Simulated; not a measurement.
## Run report: Tl₂S, field-gradient calculation (part 1 of 2)

The run: field-gradient calculation of Tl₂S (R3, 27 atoms in the cell). Method and program: DFT, r2SCAN, plane-wave PAW, default files, scalar-relativistic, no spin polarisation.

The structure derives from an entry of the Crystallography Open Database. It belongs to a series of runs on one base structure; here: functional r2SCAN. Figures and captions count atoms from 1; the log counts them from 0 in places.

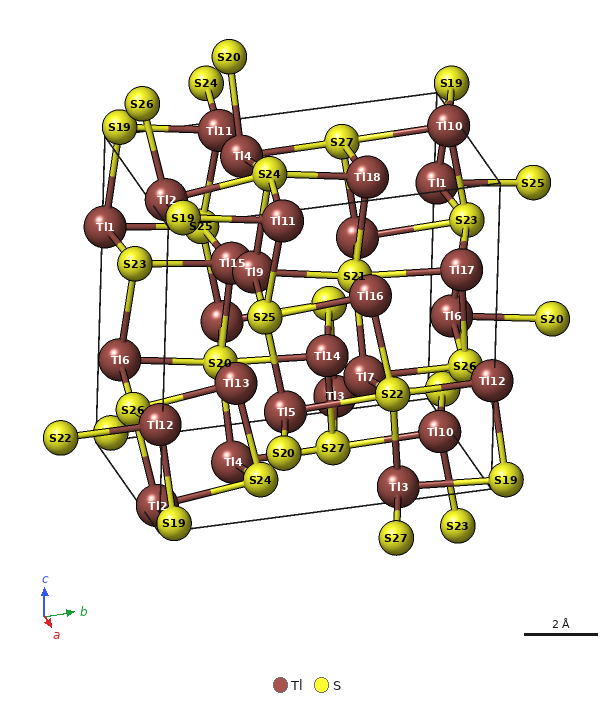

The input geometry (ball-and-stick view of the cell of the calculation, seen slightly off an axis; bonded neighbours outside the cell are drawn too; atoms are numbered from 1 in the order of the input).

Input file:
```yaml
crystal:
  lattice:
    - [6.075, 3.5074028853, 6.0633333333]
    - [-6.075, 3.5074028853, 6.0633333333]
    - [0.0, -7.0148057707, 6.0633333333]
  atoms:
    - { symbol: Tl, position: [0.0476, 0.9992, 0.7189] }
    - { symbol: Tl, position: [0.7189, 0.0476, 0.9992] }
    - { symbol: Tl, position: [0.9992, 0.7189, 0.0476] }
    - { symbol: Tl, position: [0.3716, 0.3411, 0.9966] }
    - { symbol: Tl, position: [0.9966, 0.3716, 0.3411] }
    - { symbol: Tl, position: [0.3411, 0.9966, 0.3716] }
    - { symbol: Tl, position: [0.7073, 0.6662, 0.3289] }
    - { symbol: Tl, position: [0.3289, 0.7073, 0.6662] }
    - { symbol: Tl, position: [0.6662, 0.3289, 0.7073] }
    - { symbol: Tl, position: [0.3453, 0.9699, 0.9986] }
    - { symbol: Tl, position: [0.9986, 0.3453, 0.9699] }
    - { symbol: Tl, position: [0.9699, 0.9986, 0.3453] }
    - { symbol: Tl, position: [0.6245, 0.2935, 0.3358] }
    - { symbol: Tl, position: [0.3358, 0.6245, 0.2935] }
    - { symbol: Tl, position: [0.2935, 0.3358, 0.6245] }
    - { symbol: Tl, position: [0.9562, 0.6262, 0.6726] }
    - { symbol: Tl, position: [0.6726, 0.9562, 0.6262] }
    - { symbol: Tl, position: [0.6262, 0.6726, 0.9562] }
    - { symbol: S, position: [0.0365, 0.0365, 0.0365] }
    - { symbol: S, position: [0.3078333333, 0.3078333333, 0.3078333333] }
    - { symbol: S, position: [0.6405666667, 0.6405666667, 0.6405666667] }
    - { symbol: S, position: [0.0294, 0.6874, 0.3639] }
    - { symbol: S, position: [0.3639, 0.0294, 0.6874] }
    - { symbol: S, position: [0.6874, 0.3639, 0.0294] }
    - { symbol: S, position: [0.9792, 0.3042, 0.6566] }
    - { symbol: S, position: [0.6566, 0.9792, 0.3042] }
    - { symbol: S, position: [0.3042, 0.6566, 0.9792] }
kpoints:
  mp_grid: { grid: [3, 3, 3] }
scf:
  occupations: { method: fermi_dirac, width: 0.01 }
hamiltonian:
  xc: r2scan
  pseudopotentials: { kind: paw }
output:
  forces: true
  stress: true
  populations: true
  efg: { quadrupole_moments_barn: { S: -0.0694 }, contact_densities: true }
  write_density: true
  write_potential: true
  elf: true
  volumetric_format: npy
```

Run on 4 threads of Arm Neoverse N1, 54 GiB of memory available, shared host.

Command:
```bash
dft run input.yaml --threads 4 --pin off --max-ram 8192MiB --backend cpu --events-out ev --progress --plain --runs-dir out
```

The program's output:
```
Tl: output.efg is read without spin–orbit coupling, which moves field gradients at and beside such atoms by some per cent and up to a factor of two; PAW files take it under magnetization.noncollinear and magnetization.spin_orbit
Engine: dft, aarch64-unknown-linux-gnu
Pseudopotentials: kind: paw
Pseudopotential: Tl, paw, valence charge 13, recommended cutoff 500 eV (meta_gga), Tl.paw
Pseudopotential: S, paw, valence charge 6, recommended cutoff 500 eV (meta_gga), S.paw
Functional definition: r2SCAN
  parameter k0 = 0.174
  parameter k1 = 0.065
  parameter a1 = 4.9479
  exchange = r2scan_x(k0 = k0, k1 = k1, a1 = a1)
  correlation = r2scan_c
Crystal: 27 atoms, lattice volume = 775.166 Å³
Basis set: ecut = 500 eV, 19691 PW (Γ), exchange–correlation on 288×288×288 points (64 copies of the dense FFT grid, shifted against one another)
Bands: 173, of which v1, the nominal top of the filled ones, is band 144 counted from 1 (143 counted from 0)
Symmetry: 3 space group operations
Space group: R3 (ITA 146), of the structure as read, at distance tolerance 9.2e-5 Å
k-points: 6 of 27 (time reversal used)
Non-local potential: Tl, projectors of the file, l = 0: 2, l = 1: 2, l = 2: 2, l = 3: 1
Non-local potential: S, projectors of the file, l = 0: 2, l = 1: 2, l = 2: 2
PAW form: soft (Blöchl's): semilocal exchange-correlation on the pseudo side does not see the compensation charge
PAW frozen core: Tl, regenerated for the run's functional (the file was generated under x = pbe(κ = 0.804, μ = 0.2195149727645171), c = pbe(β = 0.06672455060314922))
PAW frozen core: S, regenerated for the run's functional (the file was generated under x = pbe(κ = 0.804, μ = 0.2195149727645171), c = pbe(β = 0.06672455060314922))
PAW one-centre angular grid: Tl, 590 points (default); XC on 160 Gauss nodes
PAW one-centre angular grid: S, 302 points (default); XC on 160 Gauss nodes
Initial density: superposition of atomic densities (neutral atoms: chi_scale 0, normalization atom), corrected by the library's trained network
Initial wavefunctions: pseudopotential atomic-orbital guess
Functional: x = r2scan, c = r2scan; τ floored in thin density (d = 2e-4 eV/Å³)
SCF iter   1: F=—  HF=-214418.487389 eV  |F-HF|=—  |Δ(HF+E_count)|=         —  Δρ=7.98e-3  dr2=4.01e-1  dr2_τ=1.31e-1  ethr=1.77e-3  ⟨swp⟩=6.0  Hψ=3597  notcnv=0  defer=9
preconditioner: auto → Resta (q_TF=auto, 2.313 Å⁻¹)  ε∞=4.4  [insulator: Δε(μ)=1.180 eV  Ē_g=12.294 eV  σ=0.010 eV  W_gap=1.00  n_scr=154 (ndim 8)  ℏωp=22.6 eV  f_vac=0.005  D(μ)=0.00/eV (n_scr^D=0)  ε∞_Penn≈4.4]
SCF iter   2: F=—  HF=-214418.486881 eV  |F-HF|=—  |Δ(HF+E_count)|=   5.08e-4  Δρ=3.10e-3  dr2=6.08e-2  dr2_τ=7.41e-3  ethr=1.39e-4  ⟨swp⟩=2.0  Hψ=2031  notcnv=0  defer=147
SCF iter   3: F=—  HF=-214418.477851 eV  |F-HF|=—  |Δ(HF+E_count)|=   9.03e-3  Δρ=7.46e-4  dr2=3.60e-3  dr2_τ=2.04e-4  ethr=2.11e-5  ⟨swp⟩=2.5  Hψ=1734  notcnv=0  defer=147
SCF iter   4: F=—  HF=-214418.478809 eV  |F-HF|=—  |Δ(HF+E_count)|=   9.58e-4  Δρ=2.12e-4  dr2=4.87e-4  dr2_τ=3.86e-5  ethr=1.25e-6  ⟨swp⟩=2.0  Hψ=1177  notcnv=0  defer=147
SCF iter   5: F=—  HF=-214418.478921 eV  |F-HF|=—  |Δ(HF+E_count)|=   1.12e-4  Δρ=4.89e-5  dr2=1.73e-5  dr2_τ=8.66e-7  ethr=1.69e-7  ⟨swp⟩=2.0  Hψ=1752  notcnv=0  defer=147
SCF iter   6: F=—  HF=-214418.479429 eV  |F-HF|=—  |Δ(HF+E_count)|=   5.08e-4  Δρ=1.12e-5  dr2=1.18e-6  dr2_τ=1.11e-7  ethr=6.00e-9  ⟨swp⟩=2.0  Hψ=1778  notcnv=0  defer=147
SCF iter   7: F=—  HF=-214418.479429 eV  |F-HF|=—  |Δ(HF+E_count)|=   4.41e-7  Δρ=3.33e-6  dr2=1.60e-7  dr2_τ=6.98e-9  ethr=3.47e-11  ⟨swp⟩=14.8  Hψ=8034  notcnv=0
SCF iter   8: F=-214418.479429 eV  HF=-214418.479429 eV  |F-HF|=1.65e-8  |Δ(HF+E_count)|=   3.20e-8  Δρ=1.26e-6  dr2=2.68e-8  dr2_τ=1.95e-9  ethr=3.47e-11  ⟨swp⟩=8.2  Hψ=5948  notcnv=0
SCF 1 converged in 8 iterations: F = -214418.479429 eV  dr2 = 2.68e-8
  greatest PAW one-centre occupation: 0.963 electrons in one spin orbital (limit 2), on the Tl atom at site 2 (counted from 0), in its partial waves of l = 2
```

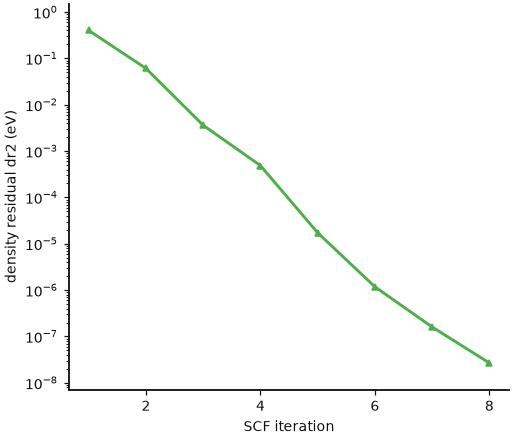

Convergence of the self-consistent field: density residual dr2 against the SCF iteration. The residual falls at every step.

```
SCF converged after 8 iterations
Free energy (F): -214418.479429 eV
Harris-Foulkes:  -214418.479429 eV  (|F-HF|=1.65e-8)
Internal energy: -214418.479429 eV  (E = F + TS)
E sigma→0 (E₀):  -214418.479429 eV
Fermi energy:    7.861284 eV
--- Per-component energies (eV) ---
  E_band       = -448.932314
  E_kinetic    = 6970.776368
  E_local      = -18914.372493  (includes V_loc(G=0)·N_el)
  E_nonlocal   = 5977.046919
  E_hartree    = 6997.553650
  E_xc         = -4765.915964
  E_vxc        = -3675.651451  (∫ρ·V_xc dr)
  E_paw        = -188925.873829  (= ΣΔE_a)
  E_vpaw       = -5059.027497  (= ΣTr[D̂ρ^β])
  E_aug_tail   = 0.000329  (compensation charges beyond the density's cutoff)
  E_vtau       = 257.181092  (kinetic-family band-sum trace: ∫τ·v_τ [+ j·A + Jᵃ·Aᵃ] dr)
  E_ewald      = -21775.422206
  E_core_change = 17.727797  (= ΣΔE_core)
  E_smearing   = -0.000000  (= −TS)
  E_closure    = 0.000000  (closes the sum)
  Σ components = -214418.479429   (vs F -214418.479429, Δ=0.00e0)
--- Forces (eV/Å), atoms counted from 1 ---
  atom   1  Tl     0.02353304    -0.05666141    -0.00311761
  atom   2  Tl     0.03730370     0.04871092    -0.00311761
  atom   3  Tl    -0.06083674     0.00795049    -0.00311761
  atom   4  Tl    -0.01059245     0.02660961     0.01221191
  atom   5  Tl    -0.01774837    -0.02247814     0.01221191
  atom   6  Tl     0.02834082    -0.00413147     0.01221191
  atom   7  Tl     0.03706631     0.02055922    -0.02985323
  atom   8  Tl    -0.03633796     0.02182075    -0.02985323
  atom   9  Tl    -0.00072835    -0.04237997    -0.02985323
  atom  10  Tl     0.04920674    -0.02943834     0.05059461
  atom  11  Tl     0.00089098     0.05733345     0.05059461
  atom  12  Tl    -0.05009772    -0.02789511     0.05059461
  atom  13  Tl     0.00362690    -0.03377905    -0.00091412
  atom  14  Tl     0.02744006     0.02003051    -0.00091412
  atom  15  Tl    -0.03106696     0.01374853    -0.00091412
  atom  16  Tl     0.00888319    -0.00399585    -0.00970272
  atom  17  Tl    -0.00098109     0.00969099    -0.00970272
  atom  18  Tl    -0.00790210    -0.00569514    -0.00970272
  atom  19  S      0.00000000     0.00000000    -0.08327025
  atom  20  S     -0.00000000    -0.00000000     0.01361756
  atom  21  S      0.00000000    -0.00000000     0.04379415
  atom  22  S      0.04558271    -0.07601225    -0.03542425
  atom  23  S      0.04303718     0.07748191    -0.03542425
  atom  24  S     -0.08861989    -0.00146966    -0.03542425
  atom  25  S     -0.01612849     0.09245866     0.02481991
  atom  26  S     -0.07200731    -0.06019701     0.02481991
  atom  27  S      0.08813580    -0.03226165     0.02481991
  max |Σ_I F_I| component: 1.50e-5 eV/Å
--- Stress (GPa, compression-positive) ---
        1.285857       0.000000      -0.000000
       -0.000000       1.285857       0.000000
       -0.000000       0.000000       1.237670
  P = ⅓ Tr σ = 1.2698 GPa (12.698 kbar)
--- PAW observables at the nuclei: V_zz in 10²¹ V/m², potentials from the cell's mean, atoms counted from 1 ---
  atom   1  Tl V_zz =   -15.918601   η = 0.5198   by run symmetry: allowed
            electrostatic potential = -17132.736188 V   contact ρ = 15277316.345930 e/Å³
  atom   2  Tl V_zz =   -15.918601   η = 0.5198   by run symmetry: allowed
            electrostatic potential = -17132.736188 V   contact ρ = 15277316.345960 e/Å³
  atom   3  Tl V_zz =   -15.918601   η = 0.5198   by run symmetry: allowed
            electrostatic potential = -17132.736188 V   contact ρ = 15277316.345949 e/Å³
  atom   4  Tl V_zz =   -10.874602   η = 0.9817   by run symmetry: allowed
            electrostatic potential = -17132.739619 V   contact ρ = 15277300.288442 e/Å³
  atom   5  Tl V_zz =   -10.874602   η = 0.9817   by run symmetry: allowed
            electrostatic potential = -17132.739619 V   contact ρ = 15277300.288448 e/Å³
  atom   6  Tl V_zz =   -10.874602   η = 0.9817   by run symmetry: allowed
            electrostatic potential = -17132.739619 V   contact ρ = 15277300.288536 e/Å³
  atom   7  Tl V_zz =   +14.131092   η = 0.5937   by run symmetry: allowed
            electrostatic potential = -17132.769640 V   contact ρ = 15277321.870904 e/Å³
  atom   8  Tl V_zz =   +14.131092   η = 0.5937   by run symmetry: allowed
            electrostatic potential = -17132.769640 V   contact ρ = 15277321.870838 e/Å³
  atom   9  Tl V_zz =   +14.131092   η = 0.5937   by run symmetry: allowed
            electrostatic potential = -17132.769640 V   contact ρ = 15277321.870763 e/Å³
  atom  10  Tl V_zz =   +13.280379   η = 0.7828   by run symmetry: allowed
            electrostatic potential = -17132.786238 V   contact ρ = 15277282.619623 e/Å³
  atom  11  Tl V_zz =   +13.280379   η = 0.7828   by run symmetry: allowed
            electrostatic potential = -17132.786238 V   contact ρ = 15277282.619631 e/Å³
  atom  12  Tl V_zz =   +13.280379   η = 0.7828   by run symmetry: allowed
            electrostatic potential = -17132.786238 V   contact ρ = 15277282.619696 e/Å³
  atom  13  Tl V_zz =   -14.653840   η = 0.6028   by run symmetry: allowed
            electrostatic potential = -17132.721217 V   contact ρ = 15277299.114408 e/Å³
  atom  14  Tl V_zz =   -14.653840   η = 0.6028   by run symmetry: allowed
            electrostatic potential = -17132.721217 V   contact ρ = 15277299.114380 e/Å³
  atom  15  Tl V_zz =   -14.653840   η = 0.6028   by run symmetry: allowed
            electrostatic potential = -17132.721217 V   contact ρ = 15277299.114410 e/Å³
  atom  16  Tl V_zz =   -12.905508   η = 0.7130   by run symmetry: allowed
            electrostatic potential = -17132.704394 V   contact ρ = 15277327.608599 e/Å³
  atom  17  Tl V_zz =   -12.905508   η = 0.7130   by run symmetry: allowed
            electrostatic potential = -17132.704394 V   contact ρ = 15277327.608657 e/Å³
  atom  18  Tl V_zz =   -12.905508   η = 0.7130   by run symmetry: allowed
            electrostatic potential = -17132.704394 V   contact ρ = 15277327.608608 e/Å³
  atom  19  S  V_zz =    -1.519465   η = 0.0000   by run symmetry: allowed   C_q = +2.5498 MHz
            electrostatic potential = -1636.261661 V   contact ρ = 19740.238467 e/Å³
  atom  20  S  V_zz =    -1.506385   η = 0.0000   by run symmetry: allowed   C_q = +2.5278 MHz
            electrostatic potential = -1636.216096 V   contact ρ = 19740.232478 e/Å³
  atom  21  S  V_zz =    -1.174127   η = 0.0000   by run symmetry: allowed   C_q = +1.9703 MHz
            electrostatic potential = -1636.220460 V   contact ρ = 19740.362348 e/Å³
  atom  22  S  V_zz =    -2.178835   η = 0.2436   by run symmetry: allowed   C_q = +3.6563 MHz
            electrostatic potential = -1636.231188 V   contact ρ = 19740.209918 e/Å³
  atom  23  S  V_zz =    -2.178835   η = 0.2436   by run symmetry: allowed   C_q = +3.6563 MHz
            electrostatic potential = -1636.231188 V   contact ρ = 19740.209918 e/Å³
  atom  24  S  V_zz =    -2.178835   η = 0.2436   by run symmetry: allowed   C_q = +3.6563 MHz
            electrostatic potential = -1636.231188 V   contact ρ = 19740.209918 e/Å³
  atom  25  S  V_zz =    -1.708165   η = 0.3197   by run symmetry: allowed   C_q = +2.8664 MHz
            electrostatic potential = -1636.223332 V   contact ρ = 19740.241995 e/Å³
  atom  26  S  V_zz =    -1.708165   η = 0.3197   by run symmetry: allowed   C_q = +2.8664 MHz
            electrostatic potential = -1636.223332 V   contact ρ = 19740.241995 e/Å³
  atom  27  S  V_zz =    -1.708165   η = 0.3197   by run symmetry: allowed   C_q = +2.8664 MHz
            electrostatic potential = -1636.223332 V   contact ρ = 19740.241995 e/Å³
--- Band table (eV; the first three rows and the last of 6) ---
  k-point 0: bands = ["-5.8314", "-5.6945", "-5.6717", "-5.6650", "-5.6650", "-5.6297", "-5.6297", "-5.6103", "-5.5969", "-4.1679", "-4.1464", "-4.1464", "-4.1338", "-4.1338", "-4.1216", "-4.1078", "-4.0991", "-4.0991", "-4.0958", "-4.0958", "-4.0886", "-4.0723", "-4.0682", "-4.0667", "-4.0667", "-4.0611", "-4.0593", "-4.0593", "-4.0501", "-4.0482", "-4.0482", "-4.0441", "-4.0441", "-4.0365", "-4.0365", "-4.0352", "-4.0313", "-4.0313", "-4.0295", "-4.0223",
      "-4.0188", "-4.0188", "-3.9966", "-3.9966", "-3.9962", "-3.9889", "-3.9889", "-3.9753", "-3.9753", "-3.9747", "-3.9638", "-3.9638", "-3.9593", "-3.9563", "-3.9563", "-3.9513", "-3.9451", "-3.9451", "-3.9392", "-3.9273", "-3.9273", "-3.9165", "-3.9122", "-3.9122", "-3.9047", "-3.8963", "-3.8963", "-3.8819", "-3.8819", "-3.8802", "-3.8597", "-3.8585", "-3.8558", "-3.8558", "-3.8389", "-3.8389", "-3.8351", "-3.8330", "-3.8330", "-3.8211",
      "-3.8198", "-3.8198", "-3.8180", "-3.8180", "-3.8143", "-3.8094", "-3.8094", "-3.7976", "-3.7976", "-3.7958", "-3.7774", "-3.5775", "-3.5775", "-3.5631", "-3.5357", "-3.5357", "-3.4955", "-3.2416", "-3.2200", "0.7969", "0.7969", "0.8545", "0.9102", "0.9102", "1.0231", "1.1347", "1.2825", "1.5738", "1.5738", "1.5994", "1.5994", "1.7650", "1.9510", "1.9510", "2.0091", "2.0091", "2.1138", "4.6596", "4.8097", "5.1521",
      "5.2096", "5.2251", "5.2251", "5.2883", "5.2883", "5.4544", "5.4544", "5.5898", "5.5898", "5.6250", "5.6739", "5.6739", "5.7170", "6.1209", "6.1209", "6.3890", "6.3890", "6.8333", "6.8333", "6.9184", "7.0529", "7.0529", "7.0841", "7.2804", "8.6399", "8.7063", "8.8701", "8.8701", "8.9327", "8.9808", "8.9808", "9.0556", "9.0717", "9.0717", "9.1707", "9.1707", "9.2938", "9.3539", "9.3539", "9.4945",
      "9.4945", "9.6706", "10.1024", "11.2095", "11.2095", "11.3299", "11.5399", "11.7553", "11.7553", "12.4147", "12.4147", "12.9975", "12.9975"]
  k-point 1: bands = ["-5.7897", "-5.7169", "-5.6832", "-5.6599", "-5.6429", "-5.6182", "-5.6148", "-5.6126", "-5.5967", "-4.1738", "-4.1544", "-4.1416", "-4.1360", "-4.1288", "-4.1251", "-4.1211", "-4.1106", "-4.1076", "-4.1055", "-4.0988", "-4.0976", "-4.0921", "-4.0866", "-4.0858", "-4.0751", "-4.0711", "-4.0677", "-4.0642", "-4.0619", "-4.0590", "-4.0518", "-4.0486", "-4.0467", "-4.0449", "-4.0385", "-4.0353", "-4.0307", "-4.0272", "-4.0262", "-4.0211",
      "-4.0186", "-4.0111", "-4.0056", "-4.0034", "-3.9999", "-3.9961", "-3.9914", "-3.9887", "-3.9846", "-3.9766", "-3.9736", "-3.9676", "-3.9642", "-3.9588", "-3.9536", "-3.9446", "-3.9402", "-3.9336", "-3.9305", "-3.9243", "-3.9194", "-3.9160", "-3.9056", "-3.8995", "-3.8939", "-3.8874", "-3.8856", "-3.8808", "-3.8780", "-3.8723", "-3.8641", "-3.8602", "-3.8569", "-3.8529", "-3.8497", "-3.8440", "-3.8395", "-3.8364", "-3.8319", "-3.8281",
      "-3.8245", "-3.8232", "-3.8200", "-3.8175", "-3.8145", "-3.8123", "-3.8090", "-3.8039", "-3.8017", "-3.7962", "-3.7842", "-3.7631", "-3.6042", "-3.5750", "-3.4119", "-3.4064", "-3.3204", "-3.2846", "-3.2613", "0.4913", "0.5392", "0.6066", "0.7190", "1.0953", "1.1822", "1.1987", "1.2810", "1.3464", "1.5712", "1.7391", "1.8818", "1.9313", "2.1813", "2.2731", "2.3612", "2.5401", "2.7263", "4.1137", "4.4559", "4.5326",
      "4.7512", "4.7895", "5.1884", "5.2276", "5.2744", "5.3188", "5.3498", "5.3828", "5.4714", "5.5441", "5.6290", "5.7962", "5.8713", "5.9052", "6.0743", "6.2085", "6.2912", "6.5274", "6.6300", "6.6695", "6.7265", "6.9356", "7.0114", "7.1215", "8.5330", "8.5756", "8.6489", "8.8262", "9.0300", "9.1900", "9.3109", "9.3980", "9.5267", "9.6015", "9.7037", "9.7433", "9.8259", "9.8757", "9.9952", "10.3022",
      "10.3671", "10.4536", "10.6550", "11.0640", "11.2362", "11.5366", "11.6892", "11.9623", "12.0616", "12.2133", "12.3870", "12.4776", "12.5802"]
```

Cost: the run behind this (27 atoms in its input) took 2.8 min of wall time on 4 threads of Arm Neoverse N1. The machine was shared, and the program was a development build.
